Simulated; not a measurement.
# Mg₂Ge: phonons at three volumes

Mg₂Ge (space group Fm3̄m, No. 225), a = 6.364 Å. Phonons computed with PBEsol in the unnamed code at this volume V and at 0.97 and 1.03 V.

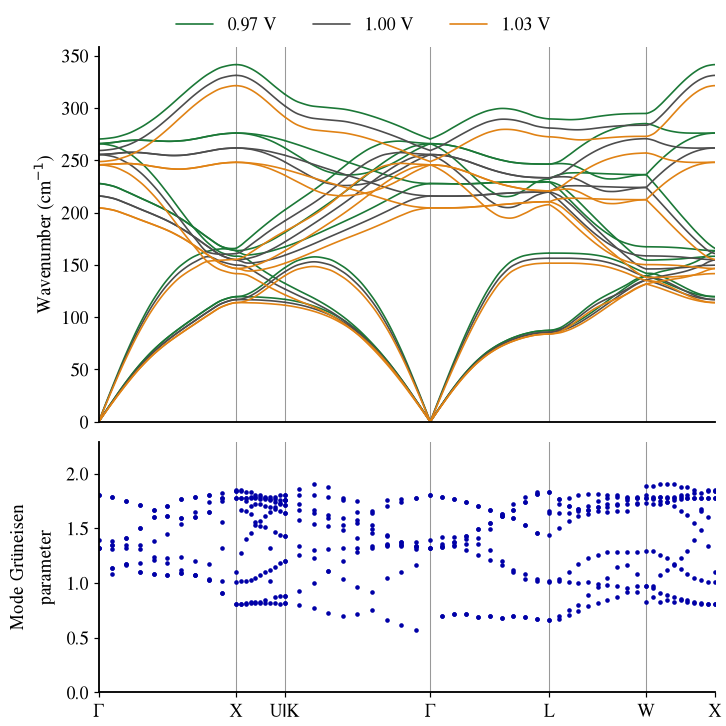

From 97 to 103 % of the volume the highest frequency goes from 341 cm⁻¹ to 321 cm⁻¹. Every branch softens as the crystal expands. The lower panel gives the mode Grüneisen parameters, −d ln ω / d ln V, one dot for each branch and wavevector. Their median on this path is 1.46.

Wall times in the study that this comes from, which may hold more runs than are used here (unnamed code, PBEsol, Mg2Ge, 3 atoms, cutoff 420 eV), all on 4 threads of Arm Neoverse V2, shared host:

| run | k-mesh | q-mesh | runs | wall time |
| --- | --- | --- | --- | --- |
| SCF | 6×6×6 | – | 1 | 0.54 s |
| cell relaxation | 10×10×10 | – | 1 | 3.9 s |
| cell relaxation | 12×12×12 | – | 1 | 3.4 s |
| DFPT phonons | 12×12×12 | – | 1 | 15 s |
| DFPT phonons | 12×12×12 | 4×4×4 | 3 | 7.9 to 8.6 min each |
| SCF | 12×12×12 | – | 2 | 1.4 s each |
